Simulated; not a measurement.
**Cost against accuracy in the optics of BN**

How far do the settings move the optical read-outs of BN? The cell comes from an older database entry, whose edges can differ from later determinations, mostly by under a per cent.

Program: an electronic-structure code. Level of theory: DFT, PBE, plane-wave PAW, default files, scalar-relativistic, independent-particle optical response without local fields. Results are calculated unless marked as measured.

The database entry behind the starting cell differs from later determinations by our own check (about 0.3 % short, minor phase), so it need not match the best structure at ambient conditions.

### Step 1. Starting point

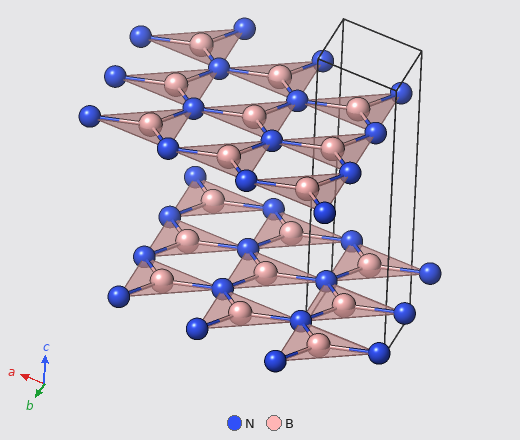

The cell as given, from a free direction (nitrogen blue, boron pink). 3×3×1 cells are drawn. Some periodic images of atoms are drawn too.

### Step 2. Spectrum

With the density converged, the vertical transitions are summed over the zone.

Contents of input.yaml:

```yaml
crystal:
  lattice:
    - [2.49824, 0.0, 0.0]
    - [-1.24912, 2.1635393048, 0.0]
    - [0.0, 0.0, 6.6357]
  atoms:
    - { symbol: "N", position: [0.6666666667, 0.3333333333, 0.25] }
    - { symbol: "N", position: [0.3333333333, 0.6666666667, 0.75] }
    - { symbol: B, position: [0.6666666667, 0.3333333333, 0.75] }
    - { symbol: B, position: [0.3333333333, 0.6666666667, 0.25] }
kpoints:
  mp_grid: { grid: [10, 10, 4] }
scf:
  occupations: { method: fixed }
hamiltonian:
  xc: pbe
  pseudopotentials: { kind: paw }
output:
  optics:
    e_range: [0, 22]
    de: 0.05
    sigma: 0.2
    nscf_kmesh: { grid: [15, 15, 5] }
    bands: { spectra_wanted_up_to: 22 }
```

Command:

```sh
> dft run input.yaml --threads 4 --pin off --max-ram 8192MiB --backend cpu --events-out ev --progress --plain --runs-dir out
```

Numbers of over 12 decimals in the logs are rounded to 6 here.

The program printed:

```text
[...]
Crystal: 4 atoms, lattice volume = 35.866 Å³
Basis set: ecut = 420 eV, 689 PW (Γ)
Bands: 12, of which v1, the nominal top of the filled ones, is band 8 counted from 1 (7 counted from 0)
[...]
Space group: P63/mmc (ITA 194), of the structure as read, at distance tolerance 3.3e-5 Å
k-points: 42 of 400
[...]
preconditioner: auto → none  [insulator: Δε(μ)=4.246 eV  Ē_g=15.899 eV  n_scr=4 (ndim 8)  ℏωp=24.8 eV  f_vac=0.022  ε∞_Penn≈3.4]
[...]
SCF 1 converged in 7 iterations: F = -1084.801840 eV  dr2 = 6.09e-12
[...]
SCF converged after 7 iterations
Free energy (F): -1084.801840 eV
[...]
Fermi energy:    4.835877 eV
[...]
(head of the table of spectra)
# eps_inf(xx yy zz) = 4.838487 4.838487 3.018422
# eps_inf_bands = all
# eps_inf_summed_bands(xx yy zz) = 4.813061 4.813061 2.976048
# eps_inf_completed(xx yy zz) = 4.838487 4.838487 3.018422
# k_sum = mesh_cells
# eps2_relative_error = 0.0015
# eps_inf_relative_error = 0.0038
# f_sum_n_eff(xx yy zz) = 13.194354 13.194354 11.908054 of n_electrons = 16.000000
# f_sum_n_eff_momentum_only(xx yy zz) = 13.829395 13.829395 12.989055
# n_bands = 30
# n_bands_set_by = photon_energy
# valid_up_to_ev = 33.289517
# evaluated_top_ev = 54.650000
# all_electron_strengths = true
# band_completion = completed
# lanczos_steps = 6
# wanted_up_to_ev = 22.000000
# change_inside_cells = 0.0003 (estimated)
```

The job ended after 8.3 s (4 threads of Arm Neoverse V1, shared host; peak memory 0.58 GiB).

This step gave:

```
electronic dielectric constant ε∞, mean over x, y and z (by symmetry where fewer were run) : 4.232
absorption onset, first axis (α over 10⁴ cm⁻¹, or the direct gap if that lies higher)      : 4.691 eV
main peak of Im epsilon, first axis                                                        : 5.721 eV
least direct gap on the mesh                                                               : 4.691 eV
bands summed                                                                               : 30
spectra valid up to                                                                        : 33.29 eV
program's estimate of the k-sum error in Im epsilon                                        : 0.15 %
electrons in the f-sum                                                                     : 13.19
```

The Im ε has structure finer than the step of the table below, so its rows give means over 1 eV, whole bins alone (the curve runs from 0 to 22 eV). Peaks (eV: height): E ∥ x or y 5.7: 13.6, 14.2: 9.35; E ∥ z 5.0: 1.34, 10.0: 7.75, 13.6: 5.94, 18.2: 1.66.

The Im ε by photon energy; means over each step:

| photon energy (eV) | E ∥ x or y | E ∥ z |
| --- | --- | --- |
| 3 | 0 | 0 |
| 4 | 0.0478 | 0.0122 |
| 5 | 6.29 | 1.07 |
| 6 | 9.82 | 0.829 |
| 7 | 3.09 | 0.467 |
| 8 | 1.47 | 0.334 |
| 9 | 0.854 | 0.652 |
| 10 | 0.597 | 6.23 |
| 11 | 0.664 | 4.31 |
| 12 | 0.693 | 2.49 |
| 13 | 3.95 | 3.45 |
| 14 | 8.39 | 4.31 |
| 15 | 5.31 | 1.34 |
| 16 | 3.46 | 0.736 |
| 17 | 2.79 | 0.594 |
| 18 | 2.18 | 1.18 |
| 19 | 1.65 | 1.20 |
| 20 | 1.33 | 1.14 |
| 21 | 1.08 | 0.848 |

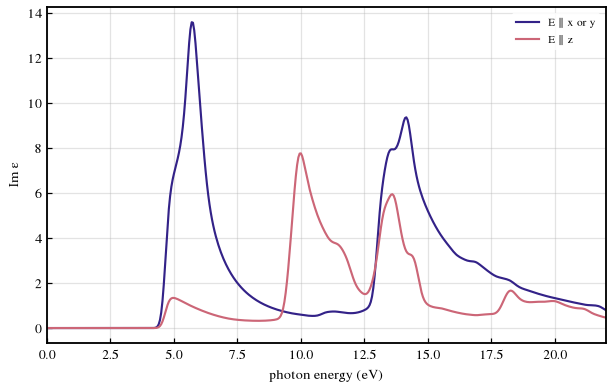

Im ε against photon energy.

### Step 3. Sum at the mesh points, 14×14×5

How good is the plain sum over mesh points?

input.yaml: that of step 2 with these lines changed.

```diff
@@ -22,3 +22,4 @@
     sigma: 0.2
-    nscf_kmesh: { grid: [15, 15, 5] }
+    nscf_kmesh: { grid: [14, 14, 5] }
+    kdotp_interpolation: "off"
     bands: { spectra_wanted_up_to: 22 }
```

The program printed:

```text
[...]
Crystal: 4 atoms, lattice volume = 35.866 Å³
Basis set: ecut = 420 eV, 689 PW (Γ)
Bands: 12, of which v1, the nominal top of the filled ones, is band 8 counted from 1 (7 counted from 0)
[...]
k-points: 42 of 400
[...]
SCF 1 converged in 7 iterations: F = -1084.801840 eV  dr2 = 6.09e-12
[...]
SCF converged after 7 iterations
Free energy (F): -1084.801840 eV
[...]
Fermi energy:    4.835877 eV
[...]
(head of the table of spectra)
# eps_inf(xx yy zz) = 4.838144 4.838144 3.018553
# eps_inf_bands = all
# eps_inf_summed_bands(xx yy zz) = 4.812764 4.812764 2.976145
# eps_inf_completed(xx yy zz) = 4.838144 4.838144 3.018553
# k_sum = mesh_points (output.optics.kdotp_interpolation: off)
# eps_inf_relative_error = 0.0059
# f_sum_n_eff(xx yy zz) = 13.193985 13.193985 11.911573 of n_electrons = 16.000000
# f_sum_n_eff_momentum_only(xx yy zz) = 13.829516 13.829516 12.990730
# n_bands = 30
# n_bands_set_by = photon_energy
# valid_up_to_ev = 33.446185
# evaluated_top_ev = 54.200000
# all_electron_strengths = true
# band_completion = completed
# lanczos_steps = 6
# wanted_up_to_ev = 22.000000
```

The job ended after 2.7 s (4 threads; peak memory 0.32 GiB; 9.1 s of CPU time).

Read-outs, printed or worked out from the files:

- least direct gap on the mesh: 4.702 eV
- spectra valid up to: 33.45 eV

The sum runs over mesh points 0.21 Å⁻¹ apart with no interpolation, so peaks are partly noise of the mesh and static values carry its error.

The Im ε, E ∥ x or y has structure finer than the step of the table below, so its rows give means over 1 eV, whole bins alone (the curve runs from 0 to 22 eV). Peaks (eV: height): base run 5.7: 13.6, 14.2: 9.35; sum at the mesh points, 14×14×5 5.5: 14.3, 14.2: 9.72, 16.7: 5.69.

The runs together, line E ∥ x or y. Table of Im ε, E ∥ x or y by photon energy; means over each step:

| photon energy (eV) | base run | sum at the mesh points, 14×14×5 |
| --- | --- | --- |
| 3 | 0 | 0 |
| 4 | 0.0478 | 0.0423 |
| 5 | 6.29 | 6.40 |
| 6 | 9.82 | 9.59 |
| 7 | 3.09 | 3.01 |
| 8 | 1.47 | 1.67 |
| 9 | 0.854 | 0.846 |
| 10 | 0.597 | 0.606 |
| 11 | 0.664 | 0.664 |
| 12 | 0.693 | 0.684 |
| 13 | 3.95 | 3.84 |
| 14 | 8.39 | 8.57 |
| 15 | 5.31 | 5.24 |
| 16 | 3.46 | 3.16 |
| 17 | 2.79 | 3.14 |
| 18 | 2.18 | 1.99 |
| 19 | 1.65 | 1.83 |
| 20 | 1.33 | 1.24 |
| 21 | 1.08 | 1.20 |

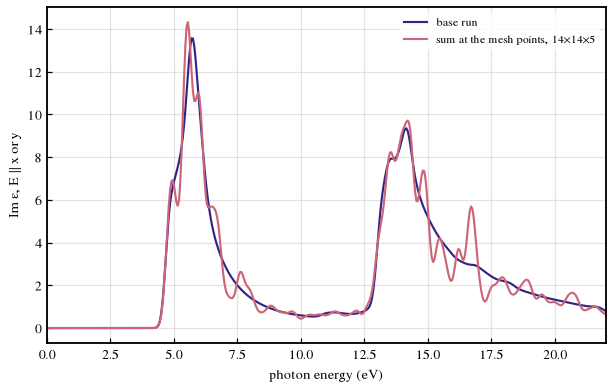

Im ε, E ∥ x or y against photon energy.

ε∞ stays at 4.23 and the least direct gap goes from 4.69 to 4.70 eV, in 33 % of the base run's time.

### Step 4. Norm-conserving files

Against step 2, at the same geometry, the potentials and the cutoff change.

Another family of potentials for the same physics.

This step: DFT, PBE, plane waves, norm-conserving files, scalar-relativistic, independent-particle optical response without local fields.

input.yaml: that of step 3 with these lines changed.

```diff
@@ -16,3 +16,3 @@
   xc: pbe
-  pseudopotentials: { kind: paw }
+  pseudopotentials: { kind: nc }
 output:
@@ -22,4 +22,3 @@
     sigma: 0.2
-    nscf_kmesh: { grid: [14, 14, 5] }
-    kdotp_interpolation: "off"
+    nscf_kmesh: { grid: [15, 15, 5] }
     bands: { spectra_wanted_up_to: 22 }
```

The cutoff isn't typed and follows the default for these files.

The program printed:

```text
[...]
Crystal: 4 atoms, lattice volume = 35.866 Å³
Basis set: ecut = 1240 eV, 3513 PW (Γ)
Bands: 12, of which v1, the nominal top of the filled ones, is band 8 counted from 1 (7 counted from 0)
[...]
k-points: 42 of 400
[...]
SCF 1 converged in 8 iterations: F = -756.133213 eV  dr2 = 1.76e-10
[...]
SCF converged after 8 iterations
Free energy (F): -756.133213 eV
[...]
Fermi energy:    4.827420 eV
[...]
(head of the table of spectra)
# eps_inf(xx yy zz) = 4.825436 4.825436 3.021235
# eps_inf_bands = all
# eps_inf_summed_bands(xx yy zz) = 4.801088 4.801088 2.980541
# eps_inf_completed(xx yy zz) = 4.825436 4.825436 3.021235
# k_sum = mesh_cells
# eps2_relative_error = 0.0015
# eps_inf_relative_error = 0.0038
# f_sum_n_eff(xx yy zz) = 13.033983 13.033983 11.870841 of n_electrons = 16.000000
# f_sum_n_eff_momentum_only(xx yy zz) = 14.390302 14.390302 13.507609
# n_bands = 30
# n_bands_set_by = photon_energy
# valid_up_to_ev = 33.304531
# evaluated_top_ev = 54.650000
# band_completion = completed
# lanczos_steps = 11
# wanted_up_to_ev = 22.000000
# change_inside_cells = 0.0003 (estimated)
```

Run time: 17 s. Hardware: 4 threads; peak memory 0.81 GiB; 66 s of CPU time.

Numbers from this step:

* electronic dielectric constant ε∞, mean over x, y and z (by symmetry where fewer were run): 4.224
* absorption onset, first axis (α over 10⁴ cm⁻¹, or the direct gap if that lies higher): 4.692 eV
* main peak of Im epsilon, first axis: 5.719 eV
* least direct gap on the mesh: 4.692 eV
* spectra valid up to: 33.30 eV
* electrons in the f-sum: 13.03

The Im ε, E ∥ x or y has structure finer than the step of the table below, so its rows give means over 1 eV, whole bins alone (the curve runs from 0 to 22 eV). Peaks (eV: height): base run 5.7: 13.6, 14.2: 9.35; norm-conserving files 5.7: 13.6, 14.2: 9.30.

The runs together, line E ∥ x or y. The Im ε, E ∥ x or y by photon energy; means over each step:

| photon energy (eV) | base run | norm-conserving files |
| --- | --- | --- |
| 3 | 0 | 0 |
| 4 | 0.0478 | 0.0461 |
| 5 | 6.29 | 6.28 |
| 6 | 9.82 | 9.83 |
| 7 | 3.09 | 3.09 |
| 8 | 1.47 | 1.46 |
| 9 | 0.854 | 0.851 |
| 10 | 0.597 | 0.593 |
| 11 | 0.664 | 0.663 |
| 12 | 0.693 | 0.691 |
| 13 | 3.95 | 3.99 |
| 14 | 8.39 | 8.34 |
| 15 | 5.31 | 5.26 |
| 16 | 3.46 | 3.42 |
| 17 | 2.79 | 2.76 |
| 18 | 2.18 | 2.15 |
| 19 | 1.65 | 1.63 |
| 20 | 1.33 | 1.31 |
| 21 | 1.08 | 1.07 |

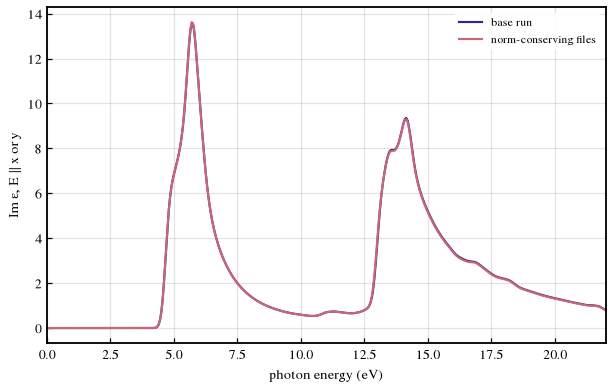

Im ε, E ∥ x or y, plotted against photon energy.

ε∞ hardly moves (4.232 to 4.224), the least direct gap stays at 4.69 eV, the onset stays at 4.69 eV and the main peak stays at 5.72 eV, at 2.1 times the base run's time.

### Step 5. Runs side by side

Times are for 4 threads of Arm Neoverse V1, shared host. Results by setting:

| no. | run | electronic dielectric constant ε∞, mean over x, y and z (by symmetry where fewer were run) | least direct gap on the mesh (eV) | time | memory (GiB) |
| --- | --- | --- | --- | --- | --- |
| 1 | spectrum | 4.232 | 4.691 | 8.3 s | 0.58 |
| 2 | sum at the mesh points, 14×14×5 (k not converged) | 4.232 | 4.702 | 2.7 s | 0.32 |
| 3 | norm-conserving files | 4.224 | 4.692 | 17 s | 0.81 |

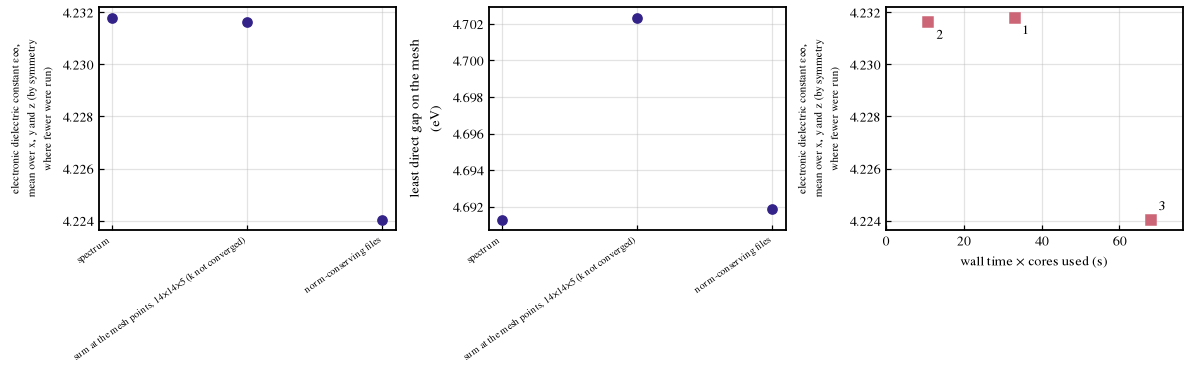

The series as plots; the last panel sets the first result against cost, with the runs numbered as in the table.

### Step 6. What came out

```json
{
 "electronic dielectric constant ε∞, mean over x, y and z (by symmetry where fewer were run) (independent particles)": "4.23",
 "absorption onset, first axis (α over 10⁴ cm⁻¹, or the direct gap if that lies higher)": "4.69 eV",
 "main peak of Im epsilon, first axis": "5.72 eV"
}
```

ε∞ changes by under 1 % in “norm-conserving files” and “sum at the mesh points, 14×14×5”. Lines 0.2 eV wide carry a tail of absorption under the direct gap, past the threshold already at 4.39 eV. Excitons and phonon-assisted transitions are missing, and so are local fields; PBE gaps are as a rule too small, which pulls the onset down and ε∞ up. In the base run ε includes the program's bounded estimate of what the bands above those summed add.

[Logs are printed without paths, hosts, clocks, repeated set-up lines and the standing remarks that a program may print on its own settings, such as how far it seeks lower states.]

[Hosts, paths, dates, database ids (printed as entryN), source tags and the programs' standing remarks are cut or masked in the printed files.]
